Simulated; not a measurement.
**Molecular dynamics, with input and output: BAsH$_{4}$ (part 1 of 2)**

System: BAsH$_{4}$, SMILES B[AsH2].
Method: RKS BLYP/def2-SVP.

The geometry comes from this level: PBE0-D4/def2-TZVP. Figures and captions count atoms from 1; the log counts them from 0 in places.

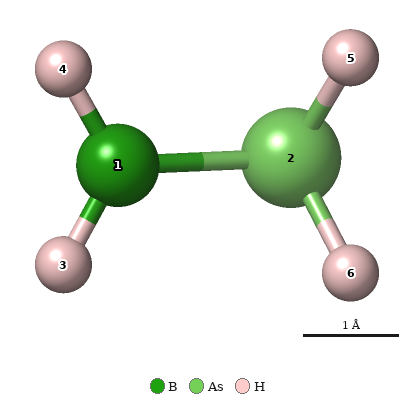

**Figure 1.** The starting structure (ball-and-stick view, seen on its broad side; atoms are numbered from 1 in the order of the input).

Summary:

| quantity | value |
| --- | --- |
| outcome | finished |
| mean temperature over the second half | 428 K |
| trajectory | 50 steps, 50 fs |
| ensemble | nvt_nose_hoover |
| temperature in the input | 1000 K |
| time step | 1 fs |
| potential energy (last step) | −61573.9805 eV |
| SCF solution under orbital rotations (last step) | stable |
| largest force (length of the vector) (last step) | 1.740 eV/Å |
| dipole moment (last step) | 0.35 D |
| hardware | 2 threads of Arm Neoverse V2, 23 GiB of memory available, shared host |
| wall time | 28 s (CPU time 53 s) |
| peak memory | 0.29 GiB |

Notes:

So short a trajectory is not equilibrated. The temperature stays far from the 1000 K of the thermostat over the second half: the run isn't equilibrated.

Input file:
```yaml
crystal:
  periodic: [false, false, false]
  atoms:
    - {symbol: B, position_ang: [-0.022385, -0.933143, 0.127560]}
    - {symbol: As, position_ang: [0.438729, 0.981992, 0.319335]}
    - {symbol: H, position_ang: [-0.893556, -1.396678, 0.797859]}
    - {symbol: H, position_ang: [0.675987, -1.641512, -0.530917]}
    - {symbol: H, position_ang: [0.785042, 1.327978, -1.110934]}
    - {symbol: H, position_ang: [-0.941717, 1.597363, 0.350896]}
basis:
  gaussian: {orbitals: def2-SVP}
hamiltonian: {xc: {name: BLYP}}
md: {timestep: 1 fs, n_steps: 50, ensemble: nvt_nose_hoover, temperature: 1000, initial_velocities: maxwell_boltzmann, seed: 109}
```

Command:
```bash
dft run in.yaml --threads 2 --pin off --events-out ev --progress --plain --max-ram 4352MiB
```

The program's output:
```
Functional definition: BLYP
  name "BLYP"
  cite "Becke, Phys. Rev. A 38, 3098 (1988) doi:10.1103/PhysRevA.38.3098"
  cite "Lee, Yang & Parr, Phys. Rev. B 37, 785 (1988) doi:10.1103/PhysRevB.37.785"
  parameter beta = 0.0042
  parameter a = 0.04918
  parameter b = 0.132
  parameter c = 0.2533
  parameter d = 0.349
  exchange = b88_x(beta = beta)
  correlation = lyp_c(a = a, b = b, c = c, d = d)
749 factors; their error is unknown
mean field evaluation 1: about -61571.5085 eV, gradient 2.9e1 eV
mean field evaluation 2: about -61568.8286 eV, gradient 3.9e1 eV
mean field evaluation 4: about -61574.3115 eV, gradient 1.9e0 eV
mean field evaluation 8: about -61574.2814 eV, gradient 1.7e-2 eV
mean field -61574.28138603 eV, -2262.8131043898 hartree, gradient 2.6e-5 eV, S^2 0.000000; 0 other end points of the search recorded, 0 dependent functions left out
the calculation of the forces begins
reference -61574.28165693 eV, -2262.8131143450 hartree; 21, 21 occupied and 45, 45 virtual orbitals, 749 factors
md step     0: t =     0.00 fs  T =  1000.0 K  F+E_penalty+E_count = -61574.28138603 eV  E_kin = 0.517040 eV  conserved = -61573.76434604 eV  (24 SCF iters)
these checks for a lower state are left out or cut short: starts, cluster_reference, orbital_swaps, neighbouring_geometries, increment
749 factors; their error is unknown
mean field evaluation 16: about -61574.2965 eV, gradient 2.2e-2 eV
mean field -61574.25313881 eV, -2262.8120663236 hartree, gradient 2.2e-5 eV, S^2 0.000000; 0 other end points of the search recorded, 0 dependent functions left out
the calculation of the forces begins
reference -61574.25340977 eV, -2262.8120762812 hartree; 21, 21 occupied and 45, 45 virtual orbitals, 749 factors
md step     1: t =     1.00 fs  T =   947.6 K  F+E_penalty+E_count = -61574.25313881 eV  E_kin = 0.489971 eV  conserved = -61573.76316865 eV  (25 SCF iters)
[... from here on the SCF iterations and repeated set-up lines of each step are left out, up to the last step ...]
md step     2: t =     2.00 fs  T =   809.6 K  F+E_penalty+E_count = -61574.17923559 eV  E_kin = 0.418606 eV  conserved = -61573.76063640 eV  (26 SCF iters)
md step     3: t =     3.00 fs  T =   654.9 K  F+E_penalty+E_count = -61574.09732306 eV  E_kin = 0.338632 eV  conserved = -61573.75871744 eV  (26 SCF iters)
md step     4: t =     4.00 fs  T =   539.5 K  F+E_penalty+E_count = -61574.03715608 eV  E_kin = 0.278929 eV  conserved = -61573.75828951 eV  (25 SCF iters)
md step     5: t =     5.00 fs  T =   479.8 K  F+E_penalty+E_count = -61574.00669965 eV  E_kin = 0.248063 eV  conserved = -61573.75875456 eV  (26 SCF iters)
md step     6: t =     6.00 fs  T =   464.8 K  F+E_penalty+E_count = -61573.99941431 eV  E_kin = 0.240319 eV  conserved = -61573.75928962 eV  (26 SCF iters)
md step     7: t =     7.00 fs  T =   476.8 K  F+E_penalty+E_count = -61574.00604442 eV  E_kin = 0.246549 eV  conserved = -61573.75979278 eV  (26 SCF iters)
md step     8: t =     8.00 fs  T =   497.4 K  F+E_penalty+E_count = -61574.01728003 eV  E_kin = 0.257192 eV  conserved = -61573.76051816 eV  (26 SCF iters)
md step     9: t =     9.00 fs  T =   504.0 K  F+E_penalty+E_count = -61574.02132979 eV  E_kin = 0.260573 eV  conserved = -61573.76134904 eV  (26 SCF iters)
md step    10: t =    10.00 fs  T =   475.4 K  F+E_penalty+E_count = -61574.00655894 eV  E_kin = 0.245811 eV  conserved = -61573.76152388 eV  (26 SCF iters)
md step    11: t =    11.00 fs  T =   413.1 K  F+E_penalty+E_count = -61573.97281141 eV  E_kin = 0.213595 eV  conserved = -61573.76018357 eV  (26 SCF iters)
md step    12: t =    12.00 fs  T =   359.0 K  F+E_penalty+E_count = -61573.94233645 eV  E_kin = 0.185628 eV  conserved = -61573.75786491 eV  (26 SCF iters)
md step    13: t =    13.00 fs  T =   374.6 K  F+E_penalty+E_count = -61573.94945809 eV  E_kin = 0.193697 eV  conserved = -61573.75712252 eV  (26 SCF iters)
md step    14: t =    14.00 fs  T =   476.1 K  F+E_penalty+E_count = -61574.00405604 eV  E_kin = 0.246156 eV  conserved = -61573.75952738 eV  (25 SCF iters)
md step    15: t =    15.00 fs  T =   599.6 K  F+E_penalty+E_count = -61574.07091967 eV  E_kin = 0.310041 eV  conserved = -61573.76287129 eV  (26 SCF iters)
md step    16: t =    16.00 fs  T =   655.9 K  F+E_penalty+E_count = -61574.10063053 eV  E_kin = 0.339111 eV  conserved = -61573.76396505 eV  (26 SCF iters)
md step    17: t =    17.00 fs  T =   611.3 K  F+E_penalty+E_count = -61574.07535374 eV  E_kin = 0.316049 eV  conserved = -61573.76223062 eV  (26 SCF iters)
md step    18: t =    18.00 fs  T =   508.3 K  F+E_penalty+E_count = -61574.01898296 eV  E_kin = 0.262813 eV  conserved = -61573.75954387 eV  (25 SCF iters)
md step    19: t =    19.00 fs  T =   418.3 K  F+E_penalty+E_count = -61573.97058564 eV  E_kin = 0.216275 eV  conserved = -61573.75807943 eV  (25 SCF iters)
md step    20: t =    20.00 fs  T =   383.0 K  F+E_penalty+E_count = -61573.95228438 eV  E_kin = 0.198025 eV  conserved = -61573.75839401 eV  (26 SCF iters)
md step    21: t =    21.00 fs  T =   396.3 K  F+E_penalty+E_count = -61573.95985006 eV  E_kin = 0.204892 eV  conserved = -61573.75947446 eV  (26 SCF iters)
md step    22: t =    22.00 fs  T =   427.6 K  F+E_penalty+E_count = -61573.97640070 eV  E_kin = 0.221095 eV  conserved = -61573.76025272 eV  (26 SCF iters)
md step    23: t =    23.00 fs  T =   451.7 K  F+E_penalty+E_count = -61573.98855517 eV  E_kin = 0.233557 eV  conserved = -61573.76043081 eV  (26 SCF iters)
md step    24: t =    24.00 fs  T =   459.9 K  F+E_penalty+E_count = -61573.99207287 eV  E_kin = 0.237767 eV  conserved = -61573.76026968 eV  (26 SCF iters)
md step    25: t =    25.00 fs  T =   454.6 K  F+E_penalty+E_count = -61573.98869294 eV  E_kin = 0.235036 eV  conserved = -61573.76018027 eV  (26 SCF iters)
md step    26: t =    26.00 fs  T =   439.0 K  F+E_penalty+E_count = -61573.98023146 eV  E_kin = 0.226987 eV  conserved = -61573.76034108 eV  (25 SCF iters)
md step    27: t =    27.00 fs  T =   412.7 K  F+E_penalty+E_count = -61573.96607039 eV  E_kin = 0.213374 eV  conserved = -61573.76036570 eV  (26 SCF iters)
md step    28: t =    28.00 fs  T =   381.2 K  F+E_penalty+E_count = -61573.94850007 eV  E_kin = 0.197095 eV  conserved = -61573.75963294 eV  (26 SCF iters)
md step    29: t =    29.00 fs  T =   368.1 K  F+E_penalty+E_count = -61573.94013400 eV  E_kin = 0.190321 eV  conserved = -61573.75859395 eV  (26 SCF iters)
md step    30: t =    30.00 fs  T =   399.5 K  F+E_penalty+E_count = -61573.95604695 eV  E_kin = 0.206541 eV  conserved = -61573.75888083 eV  (26 SCF iters)
md step    31: t =    31.00 fs  T =   466.2 K  F+E_penalty+E_count = -61573.99169330 eV  E_kin = 0.241037 eV  conserved = -61573.76072878 eV  (26 SCF iters)
md step    32: t =    32.00 fs  T =   520.9 K  F+E_penalty+E_count = -61574.02054651 eV  E_kin = 0.269310 eV  conserved = -61573.76213459 eV  (26 SCF iters)
md step    33: t =    33.00 fs  T =   525.7 K  F+E_penalty+E_count = -61574.02166141 eV  E_kin = 0.271789 eV  conserved = -61573.76167374 eV  (26 SCF iters)
md step    34: t =    34.00 fs  T =   488.6 K  F+E_penalty+E_count = -61574.00008437 eV  E_kin = 0.252615 eV  conserved = -61573.76017453 eV  (26 SCF iters)
md step    35: t =    35.00 fs  T =   445.4 K  F+E_penalty+E_count = -61573.97607051 eV  E_kin = 0.230301 eV  conserved = -61573.75933426 eV  (24 SCF iters)
md step    36: t =    36.00 fs  T =   418.2 K  F+E_penalty+E_count = -61573.96142392 eV  E_kin = 0.216209 eV  conserved = -61573.75960134 eV  (24 SCF iters)
md step    37: t =    37.00 fs  T =   401.9 K  F+E_penalty+E_count = -61573.95258202 eV  E_kin = 0.207787 eV  conserved = -61573.75998994 eV  (24 SCF iters)
md step    38: t =    38.00 fs  T =   387.0 K  F+E_penalty+E_count = -61573.94378653 eV  E_kin = 0.200106 eV  conserved = -61573.75967953 eV  (25 SCF iters)
md step    39: t =    39.00 fs  T =   380.1 K  F+E_penalty+E_count = -61573.93873068 eV  E_kin = 0.196524 eV  conserved = -61573.75901443 eV  (26 SCF iters)
md step    40: t =    40.00 fs  T =   395.8 K  F+E_penalty+E_count = -61573.94598141 eV  E_kin = 0.204650 eV  conserved = -61573.75898473 eV  (26 SCF iters)
md step    41: t =    41.00 fs  T =   432.6 K  F+E_penalty+E_count = -61573.96509908 eV  E_kin = 0.223683 eV  conserved = -61573.76000262 eV  (26 SCF iters)
md step    42: t =    42.00 fs  T =   462.8 K  F+E_penalty+E_count = -61573.98100186 eV  E_kin = 0.239289 eV  conserved = -61573.76133698 eV  (26 SCF iters)
md step    43: t =    43.00 fs  T =   452.3 K  F+E_penalty+E_count = -61573.97487508 eV  E_kin = 0.233860 eV  conserved = -61573.76172950 eV  (26 SCF iters)
md step    44: t =    44.00 fs  T =   395.1 K  F+E_penalty+E_count = -61573.94292646 eV  E_kin = 0.204290 eV  conserved = -61573.76038817 eV  (26 SCF iters)
md step    45: t =    45.00 fs  T =   332.0 K  F+E_penalty+E_count = -61573.90711022 eV  E_kin = 0.171663 eV  conserved = -61573.75811419 eV  (26 SCF iters)
md step    46: t =    46.00 fs  T =   323.9 K  F+E_penalty+E_count = -61573.90139895 eV  E_kin = 0.167465 eV  conserved = -61573.75745296 eV  (26 SCF iters)
md step    47: t =    47.00 fs  T =   387.3 K  F+E_penalty+E_count = -61573.93539470 eV  E_kin = 0.200255 eV  conserved = -61573.75961170 eV  (26 SCF iters)
md step    48: t =    48.00 fs  T =   468.3 K  F+E_penalty+E_count = -61573.97858042 eV  E_kin = 0.242120 eV  conserved = -61573.76211064 eV  (26 SCF iters)
md step    49: t =    49.00 fs  T =   501.6 K  F+E_penalty+E_count = -61573.99451374 eV  E_kin = 0.259365 eV  conserved = -61573.76216497 eV  (25 SCF iters)
these checks for a lower state are left out or cut short: starts, cluster_reference, orbital_swaps, neighbouring_geometries, increment
749 factors; their error is unknown
mean field evaluation 384: about -61574.0155 eV, gradient 2.3e0 eV
mean field -61573.98019956 eV, -2262.8020359910 hartree, gradient 2.5e-5 eV, S^2 0.000000; 0 other end points of the search recorded, 0 dependent functions left out
the calculation of the forces begins
reference -61573.98047592 eV, -2262.8020461472 hartree; 21, 21 occupied and 45, 45 virtual orbitals, 749 factors
749 factors; their error is unknown
mean field -61573.98019956 eV, -2262.8020359910 hartree, gradient 2.4e-5 eV, S^2 0.000000; 1 other end points of the search recorded, 0 dependent functions left out
the calculation of the forces begins
reference -61573.98047592 eV, -2262.8020461472 hartree; 21, 21 occupied and 45, 45 virtual orbitals, 749 factors
md step    50: t =    50.00 fs  T =   480.4 K  F+E_penalty+E_count = -61573.98019956 eV  E_kin = 0.248401 eV  conserved = -61573.76023043 eV  (25 SCF iters)
```

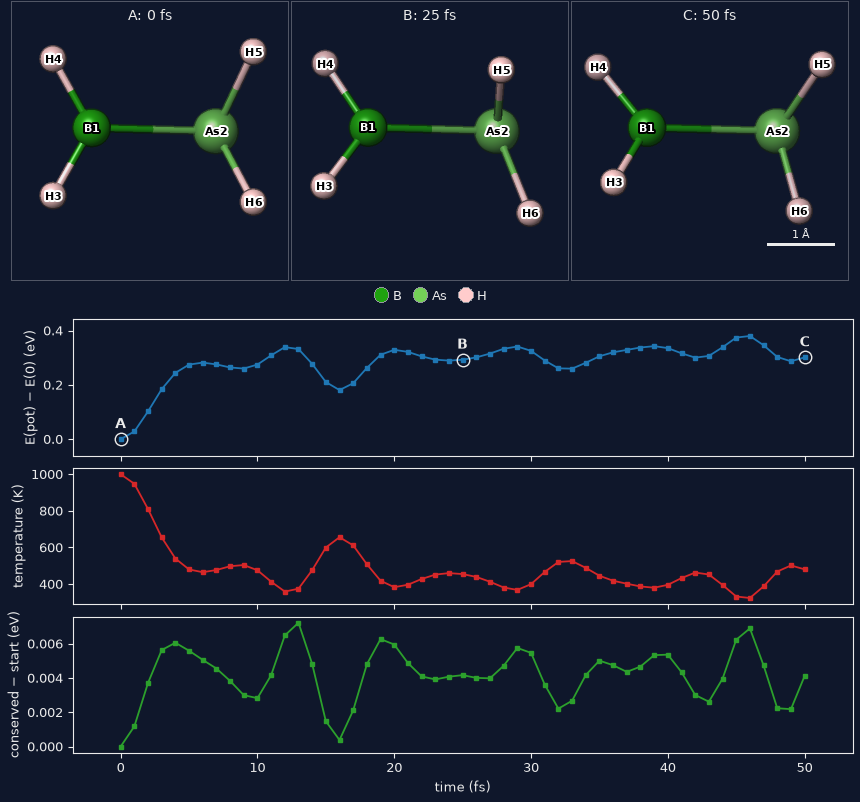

**Figure 2.** Frames of the molecular dynamics (ball-and-stick, seen on its broad side) above the curves, on which the letters mark them. The trajectory kept here has 51 frames over 50 fs. The temperature starts at 1000 K, ranges from 324 to 1000 K and averages 428 K over the second half. The potential energy ends 0.301 eV above its first value. The conserved quantity stays within 0.0072 eV. After an unweighted best fit of the last frame on the first, the root-mean-square displacement is 0.31 Å.

```
Total energy: -61573.98047592 eV, -2262.8020461472 hartree
Atom 0 at    -0.027411    -1.013947     0.143093 Å, force    -0.355265     0.232527    -0.845456 eV/Å
Atom 1 at     0.445889     0.998383     0.317128 Å, force     1.501024    -0.764027    -0.072901 eV/Å
Atom 2 at    -1.134736    -1.477687     0.306775 Å, force    -0.084105     0.272614     0.534948 eV/Å
Atom 3 at     0.749543    -1.839775    -0.236571 Å, force     0.595389    -0.016154    -0.059467 eV/Å
Atom 4 at     0.449997     1.444433    -1.178693 Å, force    -0.053644    -0.385624     0.297158 eV/Å
Atom 5 at    -0.917359     1.408460     0.612849 Å, force    -1.603400     0.660664     0.145719 eV/Å
Dipole moment:    -0.053951     0.019807    -0.044806 e Å
```

Trajectory as extended XYZ (Å, eV, eV/Å), 51 frames, from step=0 to step=50:
```
6
Properties=species:S:1:pos:R:3:forces:R:3 step=0 time_fs=0.0 energy=-61574.28139 temperature=1000.0
B    -0.0224   -0.9331    0.1276   -0.0512   0.0494  -0.0695
As    0.4387    0.9820    0.3193    0.3429   0.1031   0.3860
H    -0.8936   -1.3967    0.7979   -0.2924  -0.1705   0.2490
H     0.6760   -1.6415   -0.5309    0.2551  -0.2559  -0.2145
H     0.7850    1.3280   -1.1109    0.0858   0.1037  -0.3558
H    -0.9417    1.5974    0.3509   -0.3402   0.1701   0.0049
6
Properties=species:S:1:pos:R:3:forces:R:3 step=1 time_fs=1.0 energy=-61574.25314 temperature=947.6
B    -0.0221   -0.9316    0.1330    0.1337  -0.0120  -0.3903
As    0.4385    0.9821    0.3199    1.0805   0.0797  -0.2960
H    -0.9201   -1.3890    0.7650   -0.2911  -0.2701   0.3031
H     0.6959   -1.6095   -0.5562    0.0609  -0.1961   0.0093
H     0.7836    1.2945   -1.1680   -0.1274  -0.0275   0.3998
H    -0.9226    1.5701    0.3643   -0.8566   0.4260  -0.0260
6
Properties=species:S:1:pos:R:3:forces:R:3 step=2 time_fs=2.0 energy=-61574.17924 temperature=809.6
B    -0.0217   -0.9301    0.1382    0.2287  -0.1475  -0.6585
As    0.4385    0.9821    0.3205    1.6353   0.0582  -0.7989
H    -0.9495   -1.3840    0.7351   -0.1730  -0.3013   0.2727
H     0.7164   -1.5794   -0.5814   -0.1584  -0.1300   0.2592
H     0.7810    1.2607   -1.2212   -0.2872  -0.0903   0.9773
H    -0.9118    1.5470    0.3775   -1.2455   0.6109  -0.0517
6
Properties=species:S:1:pos:R:3:forces:R:3 step=3 time_fs=3.0 energy=-61574.09732 temperature=654.9
B    -0.0210   -0.9287    0.1427    0.1960  -0.3069  -0.8450
As    0.4386    0.9822    0.3209    1.8660   0.1045  -1.1031
H    -0.9805   -1.3818    0.7078    0.0469  -0.2730   0.1845
H     0.7354   -1.5505   -0.6042   -0.3508  -0.0966   0.4836
H     0.7756    1.2261   -1.2650   -0.3922  -0.0991   1.3593
H    -0.9128    1.5296    0.3901   -1.3659   0.6711  -0.0792
6
Properties=species:S:1:pos:R:3:forces:R:3 step=4 time_fs=4.0 energy=-61574.03716 temperature=539.5
B    -0.0202   -0.9276    0.1465    0.0515  -0.4443  -0.9494
As    0.4390    0.9823    0.3212    1.7297   0.2440  -1.2298
H    -1.0110   -1.3822    0.6822    0.3170  -0.2102   0.0798
H     0.7511   -1.5226   -0.6223   -0.4804  -0.1132   0.6451
H     0.7664    1.1906   -1.2959   -0.4505  -0.0725   1.5696
H    -0.9269    1.5187    0.4020   -1.1673   0.5962  -0.1152
6
Properties=species:S:1:pos:R:3:forces:R:3 step=5 time_fs=5.0 energy=-61574.00670 temperature=479.8
B    -0.0194   -0.9269    0.1495   -0.1593  -0.5264  -0.9827
As    0.4397    0.9824    0.3213    1.3104   0.4452  -1.2095
H    -1.0386   -1.3847    0.6574    0.5740  -0.1410  -0.0058
H     0.7621   -1.4957   -0.6342   -0.5287  -0.1813   0.7229
H     0.7529    1.1543   -1.3117   -0.4703  -0.0241   1.6347
H    -0.9522    1.5135    0.4128   -0.7262   0.4275  -0.1596
6
Properties=species:S:1:pos:R:3:forces:R:3 step=6 time_fs=6.0 energy=-61573.99941 temperature=464.8
B    -0.0187   -0.9267    0.1515   -0.3885  -0.5344  -0.9544
As    0.4405    0.9826    0.3213    0.7581   0.6500  -1.0647
H    -1.0606   -1.3884    0.6326    0.7655  -0.0870  -0.0514
H     0.7681   -1.4706   -0.6392   -0.4896  -0.2939   0.7090
H     0.7350    1.1178   -1.3119   -0.4569   0.0374   1.5668
H    -0.9844    1.5124    0.4221   -0.1887   0.2279  -0.2053
6
Properties=species:S:1:pos:R:3:forces:R:3 step=7 time_fs=7.0 energy=-61574.00604 temperature=476.8
B    -0.0183   -0.9270    0.1527   -0.5977  -0.4636  -0.8714
As    0.4413    0.9829    0.3211    0.2028   0.8114  -0.7999
H    -1.0753   -1.3931    0.6072    0.8575  -0.0611  -0.0502
H     0.7694   -1.4482   -0.6374   -0.3664  -0.4398   0.6060
H     0.7126    1.0816   -1.2970   -0.4127   0.1062   1.3588
H    -1.0185    1.5135    0.4294    0.3164   0.0468  -0.2433
6
Properties=species:S:1:pos:R:3:forces:R:3 step=8 time_fs=8.0 energy=-61574.01728 temperature=497.4
B    -0.0185   -0.9276    0.1532   -0.7543  -0.3218  -0.7457
As    0.4423    0.9833    0.3209   -0.2832   0.9095  -0.3997
H    -1.0818   -1.3983    0.5814    0.8319  -0.0701  -0.0037
H     0.7672   -1.4301   -0.6298   -0.1734  -0.6025   0.4293
H     0.6863    1.0465   -1.2692   -0.3389   0.1763   0.9870
H    -1.0495    1.5151    0.4344    0.7179  -0.0915  -0.2673
6
Properties=species:S:1:pos:R:3:forces:R:3 step=9 time_fs=9.0 energy=-61574.02133 temperature=504.0
B    -0.0193   -0.9286    0.1530   -0.8226  -0.1307  -0.6036
As    0.4431    0.9838    0.3206   -0.6732   0.9482   0.1583
H    -1.0804   -1.4042    0.5555    0.6839  -0.1162   0.0819
H     0.7633   -1.4177   -0.6181    0.0580  -0.7582   0.2126
H     0.6567    1.0130   -1.2319   -0.2387   0.2389   0.4256
H    -1.0737    1.5157    0.4368    0.9927  -0.1820  -0.2748
6
Properties=species:S:1:pos:R:3:forces:R:3 step=10 time_fs=10.0 energy=-61574.00656 temperature=475.4
B    -0.0209   -0.9296    0.1522   -0.7641   0.0725  -0.4876
As    0.4439    0.9844    0.3203   -0.9555   0.9449   0.8670
H    -1.0724   -1.4112    0.5304    0.4249  -0.1963   0.1957
H     0.7600   -1.4126   -0.6044    0.2765  -0.8749   0.0089
H     0.6249    0.9819   -1.1905   -0.1232   0.2816  -0.3191
H    -1.0884    1.5146    0.4366    1.1414  -0.2278  -0.2649
6
Properties=species:S:1:pos:R:3:forces:R:3 step=11 time_fs=11.0 energy=-61573.97281 temperature=413.1
B    -0.0232   -0.9306    0.1510   -0.5558   0.2370  -0.4428
As    0.4446    0.9851    0.3201   -1.1108   0.9187   1.6337
H    -1.0603   -1.4201    0.5071    0.0920  -0.2977   0.3200
H     0.7594   -1.4159   -0.5906    0.4208  -0.9183  -0.1219
H     0.5918    0.9534   -1.1522   -0.0147   0.2927  -1.1515
H    -1.0921    1.5114    0.4339    1.1685  -0.2325  -0.2374
6
Properties=species:S:1:pos:R:3:forces:R:3 step=12 time_fs=12.0 energy=-61573.94234 temperature=359.0
B    -0.0259   -0.9314    0.1494   -0.2231   0.3067  -0.4884
As    0.4451    0.9860    0.3201   -1.1088   0.8750   2.2406
H    -1.0473   -1.4318    0.4870   -0.2446  -0.3924   0.4294
H     0.7627   -1.4280   -0.5779    0.4449  -0.8641  -0.1398
H     0.5586    0.9276   -1.1249    0.0586   0.2722  -1.8491
H    -1.0847    1.5059    0.4289    1.0730  -0.1974  -0.1927
```
